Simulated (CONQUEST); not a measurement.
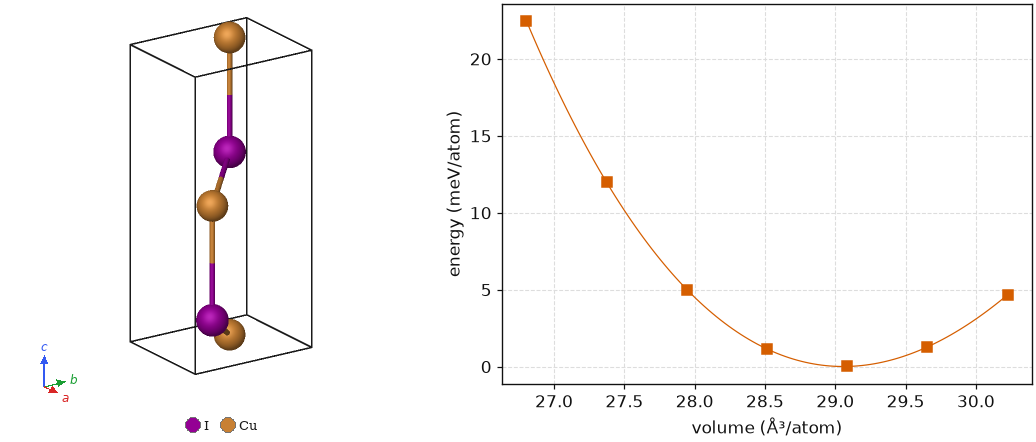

The picture above shows the energy against volume for CuI, space group P6_3mc (No. 186). The conventional cell is drawn beside the plot.

Structure:
```
CELL_PARAMETERS angstrom
4.31000 0.00000 0.00000
0.00000 7.09000 0.00000
0.00000 0.00000 7.46514
ATOMIC_POSITIONS crystal
I 0.00000 0.88500 0.33333
I 0.50000 0.88500 0.83333
I 0.00000 0.38500 0.66667
I 0.50000 0.38500 0.16667
Cu 0.00000 0.50000 0.33333
Cu 0.50000 0.50000 0.83333
Cu 0.00000 0.00000 0.66667
Cu 0.50000 0.00000 0.16667
```

Computed with CONQUEST 1.3: DFT in numerical atomic orbitals with pseudopotentials, no spin polarisation; energies at scaled volumes of the given cell, shape and fractions fixed, counted from the fit's minimum, third-order Birch-Murnaghan fit. Level: PBE.

k mesh 6×4×4; occupations Fermi–Dirac; smearing width 0.05 eV; potentials PseudoDojo NC PBE; program settings basis DZP, grid points 48,80,80.

From this curve and the settings, what does the calculation give for the pressure at the same points?

The pressure falls from 3.49 GPa at volume 26.80 Å³/atom to −1.23 GPa at 30.23 Å³/atom, and changes sign near 29.05 Å³/atom.

```
volume (Å³/atom)  pressure (GPa)
           26.80            3.49
           27.37            2.45
           27.94            1.55
           28.51            0.69
           29.09           -0.05
           29.66           -0.68
           30.23           -1.23
```

Keep in mind: shape and atomic fractions are frozen while scaling, which makes layered, chain and framework solids too stiff.

Run time: the PBE equation of state behind this needed 13 min on one thread of Intel Xeon Platinum 8259CL (Skylake/Cascade Lake). The host was shared with other jobs.
